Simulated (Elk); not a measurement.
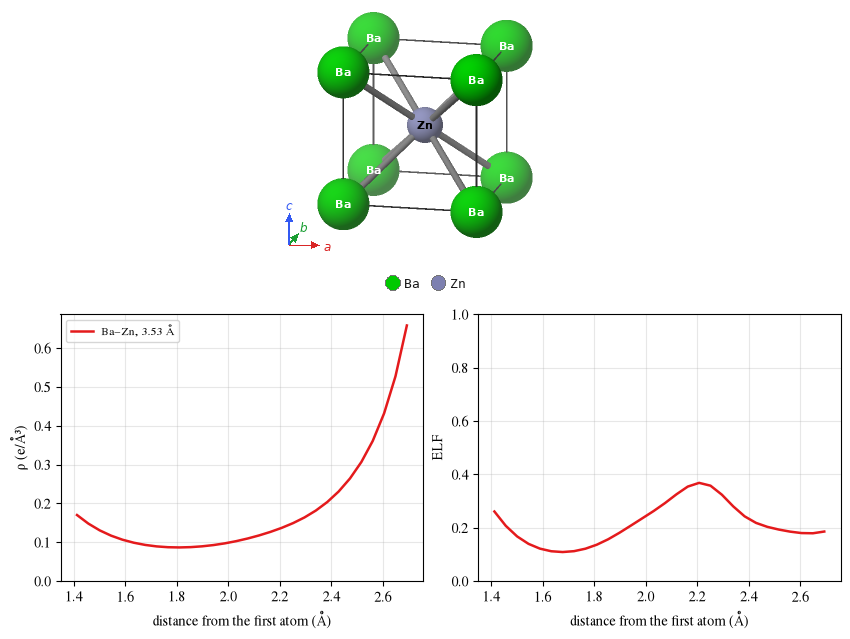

BaZn. Electron density and ELF along straight lines between neighbouring atoms. The curves leave out the atomic cores. The structure is drawn too.

Space group Pm-3m; a structure from a database of computed crystals, not necessarily the ambient phase.

Computed with Elk, Elk Kohn-Sham DFT of a periodic cell, PBE, APW+lo with extra local orbitals.

### What can be read from the curves?

Ba–Zn (3.53 Å): the density is about 0.09 e/Å³ at the midpoint; the ELF is about 0.10 at the midpoint (no localised pair shows between them).

The PBE single point behind this (2 atoms in its input) took 39 s on 4 threads of Arm Neoverse N1. The command was `OMP_NUM_THREADS=4 elk`. The host was shared, so the time is rough.
